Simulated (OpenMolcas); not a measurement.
# Pd⁴⁺ among point charges: CASSCF and CASPT2 levels and susceptibility

Aim: the splitting of the states of Pd⁴⁺ in the field of 5 point charges, its lowest levels with spin-orbit coupling and its magnetic susceptibility.

The numbers are computed with OpenMolcas 26.06 (state-averaged CASSCF and CASPT2, spin-orbit coupling by RASSI with atomic mean-field integrals), except any that are marked as measured or tabulated.

### 1 Starting point

| Quantity | Value |
| --- | --- |
| Species | Pd⁴⁺ (palladium, Z = 46, 42 electrons) |
| Basis | ANO-RCC-VDZP [6s5p3d1f], 43 functions |
| Scalar Hamiltonian | DKH2, point nucleus |
| Inactive shells | 1s 2s 2p 3s 3p 3d 4s 4p |
| Active space | 6 electrons in 5 orbitals (4d) |
| Some configurations of this space | 4d⁶ |
| Orbitals | optimised for each spin and parity, averaged over all roots |

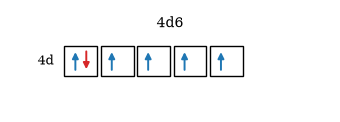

Occupation of the outer shells (arrows by Hund's rule).

The ion sits among 5 point charges of -1.5 e arranged as a trigonal bipyramid (D3h), 1.81 Å from the ion, with the axial distance 1.955 Å.

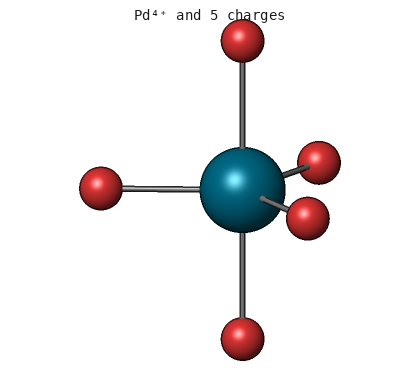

The ion and the point charges (red).

The work runs as a chain of OpenMolcas steps in one folder; each step below is one input file. Labels, J, g values, rates, χT and fits are worked out afterwards by a script from the matrices that RASSI stores.

### 2 One- and two-electron integrals

Input file a.inp:

```
&GATEWAY
Coord
1

Pd 0.0 0.0 0.0
Basis=ANO-RCC-VDZP
Group=NoSym
NoMove
AngMom=0.0 0.0 0.0
AMFI
XField
5 Angstrom 0
1.810000 0.000000 0.000000 -1.500000
-0.905000 1.567506 0.000000 -1.500000
-0.905000 -1.567506 0.000000 -1.500000
0.000000 0.000000 1.954800 -1.500000
0.000000 0.000000 -1.954800 -1.500000
&SEWARD
```

On the command line:

```
> OMP_NUM_THREADS=1 MOLCAS_MEM=1689 MOLCAS_PROJECT=a pymolcas a.inp > a.log
```

What it wrote:

```text
Basis set label: PD.ANO-RCC...6S5P3D1F.

      Electronic valence basis set:
      ------------------
      Associated Effective Charge  46.000000 au
      Associated Actual Charge     46.000000 au
      Nuclear Model: Point charge

      Shell  nPrim  nBasis  Cartesian Spherical Contaminant
         s      21       6        X
         p      18       5        X
         d      13       3                 X
         f       6       1                 X
                  Relativistic Douglas-Kroll-Hess integrals:
                    - DKH order of Hamiltonian: 2
                    - DKH order of Properties : 0
                  Atomic mean-field integrals
```

### 3 Reference wave functions, quintets, 5 roots

Input file a.inp:

```
&RASSCF
FileOrb=start.orb
Symmetry=1
Spin=5
nActEl=6 0 0
Inactive=18
Ras2=5
CIRoot=5 5 1
SDav=5
CIMx=300
Iter=120 100
PrWF=0.3
OrbListing=Nothing
MaxOrb=0
>>> COPY $Project.JobIph JOB001
```

On the command line:

```
> OMP_NUM_THREADS=1 MOLCAS_MEM=1689 MOLCAS_PROJECT=a pymolcas a.inp > a.log
```

start.orb holds the contracted functions of the basis, ordered by shell, or the orbitals of the step before.

What it wrote (excerpt; [...] marks lines left out):

```text
[...]
      Number of active orbitals                  5
[...]
      Spin quantum number                      2.0
[...]
      Active orbitals                            5
[...]
      Number of CSFs                             5
      Number of root(s) required                 5
[...]
      Convergence after  7 iterations
[...]
      Natural orbitals and occupation numbers for root  1
      sym 1:   1.000000   2.000000   1.000000   1.000000   1.000000
      Natural orbitals and occupation numbers for root  2
      sym 1:   2.000000   1.000000   1.000000   1.000000   1.000000
      Natural orbitals and occupation numbers for root  3
      sym 1:   2.000000   1.000000   1.000000   1.000000   1.000000
::    RASSCF root number  1 Total energy:  -5046.69267290
::    RASSCF root number  2 Total energy:  -5046.69267290
::    RASSCF root number  3 Total energy:  -5046.68438199
::    RASSCF root number  4 Total energy:  -5046.68438199
::    RASSCF root number  5 Total energy:  -5046.66698415
```

### 4 Reference wave functions, triplets, 45 roots

Input file a.inp:

```
&RASSCF
FileOrb=start.orb
Symmetry=1
Spin=3
nActEl=6 0 0
Inactive=18
Ras2=5
CIRoot=45 45 1
SDav=45
CIMx=300
Iter=120 100
PrWF=0.3
OrbListing=Nothing
MaxOrb=0
>>> COPY $Project.JobIph JOB002
```

On the command line:

```
> OMP_NUM_THREADS=1 MOLCAS_MEM=1689 MOLCAS_PROJECT=a pymolcas a.inp > a.log
```

What it wrote (excerpt; [...] marks lines left out):

```text
[...]
      Number of active orbitals                  5
[...]
      Spin quantum number                      1.0
[...]
      Active orbitals                            5
[...]
      Number of CSFs                            45
      Number of root(s) required                45
[...]
      Convergence after  7 iterations
[...]
      Natural orbitals and occupation numbers for root  1
      sym 1:   1.882349   1.882349   0.114779   1.060261   1.060261
      Natural orbitals and occupation numbers for root  2
      sym 1:   1.685820   1.245317   0.604371   1.226678   1.237813
      Natural orbitals and occupation numbers for root  3
      sym 1:   1.245317   1.685820   0.604572   1.219613   1.244678
::    RASSCF root number  1 Total energy:  -5046.61090018
::    RASSCF root number  2 Total energy:  -5046.59957784
::    RASSCF root number  3 Total energy:  -5046.59957784
[...]
::    RASSCF root number 27 Total energy:  -5046.55543630
::    RASSCF root number 28 Total energy:  -5046.55543630
::    RASSCF root number 29 Total energy:  -5046.55164760
::    RASSCF root number 30 Total energy:  -5046.55164760
```

### 5 CASSCF: singlets, 50 roots

Input file a.inp:

```
&RASSCF
FileOrb=start.orb
Symmetry=1
Spin=1
nActEl=6 0 0
Inactive=18
Ras2=5
CIRoot=50 50 1
SDav=50
CIMx=300
Iter=120 100
PrWF=0.3
OrbListing=Nothing
MaxOrb=0
>>> COPY $Project.JobIph JOB003
```

On the command line:

```
> OMP_NUM_THREADS=1 MOLCAS_MEM=1689 MOLCAS_PROJECT=a pymolcas a.inp > a.log
```

What it wrote (excerpt; [...] marks lines left out):

```text
[...]
      Number of active orbitals                  5
[...]
      Spin quantum number                      0.0
[...]
      Active orbitals                            5
[...]
      Number of CSFs                            50
      Number of root(s) required                50
[...]
      Convergence after  7 iterations
[...]
      Natural orbitals and occupation numbers for root  1
      sym 1:   1.948320   1.948123   1.000939   0.101673   1.000945
      Natural orbitals and occupation numbers for root  2
      sym 1:   1.948123   1.948320   1.000944   0.101673   1.000940
      Natural orbitals and occupation numbers for root  3
      sym 1:   1.809631   1.809631   0.161132   1.109803   1.109803
::    RASSCF root number  1 Total energy:  -5046.56631122
::    RASSCF root number  2 Total energy:  -5046.56631122
::    RASSCF root number  3 Total energy:  -5046.55724535
[...]
::    RASSCF root number 27 Total energy:  -5046.49455442
::    RASSCF root number 28 Total energy:  -5046.48240147
::    RASSCF root number 29 Total energy:  -5046.47175500
::    RASSCF root number 30 Total energy:  -5046.47175500
```

### 6 RASSI: spin-orbit coupling between the states

Input file a.inp:

```
&RASSI
NrOfJobIphs=3 5 45 50
1 2 3 4 5
1 2 3 4 5 6 7 8 9 10 11 12 13 14 15 16 17 18 19 20 21 22 23 24 25 26 27
28 29 30 31 32 33 34 35 36 37 38 39 40 41 42 43 44 45
1 2 3 4 5 6 7 8 9 10 11 12 13 14 15 16 17 18 19 20 21 22 23 24 25 26 27
28 29 30 31 32 33 34 35 36 37 38 39 40 41 42 43 44 45 46 47 48 49 50
IphNames
JOB001
JOB002
JOB003
EJob
SpinOrbit
DIPRint=1.0
SOCoupling=1000.0
Subsets=2
Property=9
'ANGMOM' 1 'ANGMOM' 2 'ANGMOM' 3 'MLTPL  1' 1 'MLTPL  1' 2 'MLTPL  1' 3
'AMFI' 1 'AMFI' 2 'AMFI' 3
SOProperty=3
'ANGMOM' 1 'ANGMOM' 2 'ANGMOM' 3
```

What it wrote (excerpt; [...] marks lines left out):

```text
SPIN-FREE ENERGIES:
  (Shifted by EMIN (a.u.) =      -5046.6926729010)
 SF State       Relative EMIN(au)   Rel lowest level(eV)    D:o, cm**(-1)      L_eff
     1             0.0000000000        0.0000000000              0.0000         2.0
     2             0.0000000000        0.0000000000              0.0000         2.0
     3             0.0082909129        0.2256072342           1819.6451         2.0
     4             0.0082909134        0.2256072473           1819.6452         2.0
     5             0.0256887513        0.6990265336           5638.0292         2.0
     6             0.0817727186        2.2251490314          17947.0373         4.2
     7             0.0930950566        2.5332455439          20432.0032         4.7
     8             0.0930950566        2.5332455439          20432.0032         4.7
     9             0.0959965697        2.6121997371          21068.8118         4.1
    10             0.0960440262        2.6134910943          21079.2273         5.0
[...]
Eigenvalues of complex Hamiltonian:
   -----------------------------------
  (Shifted by EMIN (a.u.) =      -5046.6926729010)
 SO State       Relative EMIN(au)   Rel lowest level(eV)    D:o, cm**(-1)     J-value
     1            -0.0083300883        0.0000000000              0.0000         2.7
     2            -0.0083298559        0.0000063243              0.0510         2.7
     3            -0.0075302654        0.0217642885            175.5408         3.3
     4            -0.0075302654        0.0217642900            175.5408         3.3
     5            -0.0058969147        0.0662100253            534.0199         3.6
     6            -0.0058969148        0.0662100247            534.0199         3.6
     7            -0.0047645451        0.0970233731            782.5463         3.6
     8            -0.0030514144        0.1436400350           1158.5350         1.6
     9            -0.0030514144        0.1436400350           1158.5350         1.6
    10            -0.0004092650        0.2155365813           1738.4198         2.9
    11             0.0012994217        0.2620323163           2113.4332         2.5
[...]
```

These steps: 27 s of run time, 1 thread of Intel Xeon Platinum 8375C at 2.90GHz (Ice Lake), shared host.

Spin-free states, with their symmetry labels:

```
state  degeneracy  E (cm-1)  free-ion L (%)
   5E           2         0         D (100)
   5E           2      1820         D (100)
  5A1           1      5638         D (100)
  3A2           1     17947          H (63)
   3E           2     20432          H (88)
  3A2           1     21069          H (46)
   3E           2     21079         H (100)
  3A1           1     21095          H (46)
   3E           2     22378          H (86)
   3E           2     23859          P (59)
   3E           2     24321          H (88)
  3A2           1     24777          H (37)
  3A1           1     25721          G (85)
  3A2           1     25761          G (85)
   3E           2     25942          F (57)
   3E           2     26670          G (69)
   3E           2     27563          F (71)
   1E           2     27733          I (67)
  3A2           1     28008          P (54)
  3A2           1     29020          F (55)
  3A1           1     29051          F (55)
  3A1           1     29535          G (94)
  1A1           1     29723          G (70)
   3E           2     30120          G (88)
```

With spin-orbit coupling:

```
E (cm-1)  Degeneracy  Label  2S+1                g
     0.0           1     A1     5                 
     0.1           1     A2     5                 
   175.5           2      E     5   0.00 0.00 5.79
   534.0           2      E     5   0.00 0.00 2.17
   782.5           1     A1     5                 
    1159           2      E     5  0.00 0.00 11.95
    1738           1     A2     5                 
    2113           2      E     5   0.00 0.00 5.61
    2759           1     A1     5                 
    2760           1     A2     5                 
    3659           2      E     5   0.00 0.00 4.27
    4409           2      E     5   0.00 0.00 0.23
    5042           1     A1     5                 
    5117           1     A2     5                 
    7214           2      E     5   0.00 0.00 7.89
    7463           2      E     5   0.00 0.00 3.95
    7534           1     A1     5                 
   18157           1     A1     3                 
   18942           2      E     3   0.00 0.00 3.57
   19938           2      E     3   0.00 0.00 9.35
   21033           2      E     3   0.00 0.00 5.91
   21373           2      E     3   0.00 0.00 2.17
   21646           1     A1     3                 
   21647           1     A2     3
```

The table of states holds 24 of 66 computed; the rest, higher up, is left out. Labels of spin-orbit levels are those of the rotation subgroup (D3 for D3h). Principal g values are given for doublets only; a zero marks a field direction without first-order Zeeman splitting.

Powder χT (cm³ K/mol): 2.92 at 2 K, 2.96 at 5 K, 3.03 at 10 K, 3.18 at 20 K, 3.59 at 50 K, 4.05 at 100 K, 4.29 at 150 K, 4.44 at 200 K, 4.55 at 250 K, 4.64 at 300 K.

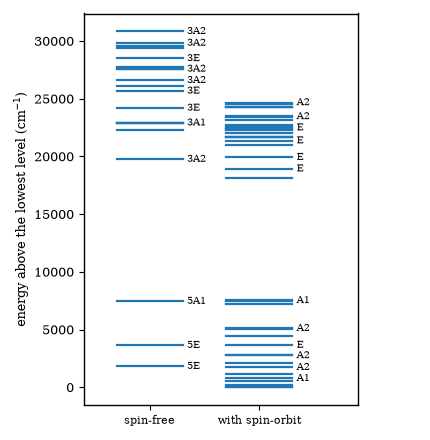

The states in the field without (left) and with (right) spin-orbit coupling.

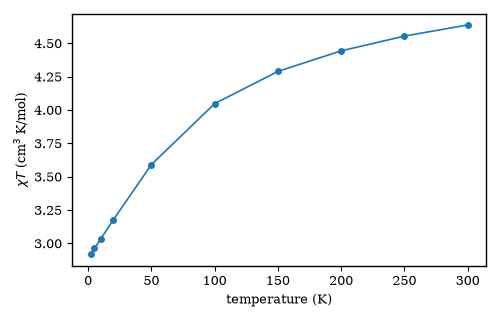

χT against temperature.

(Continued in part 2 of 2.)
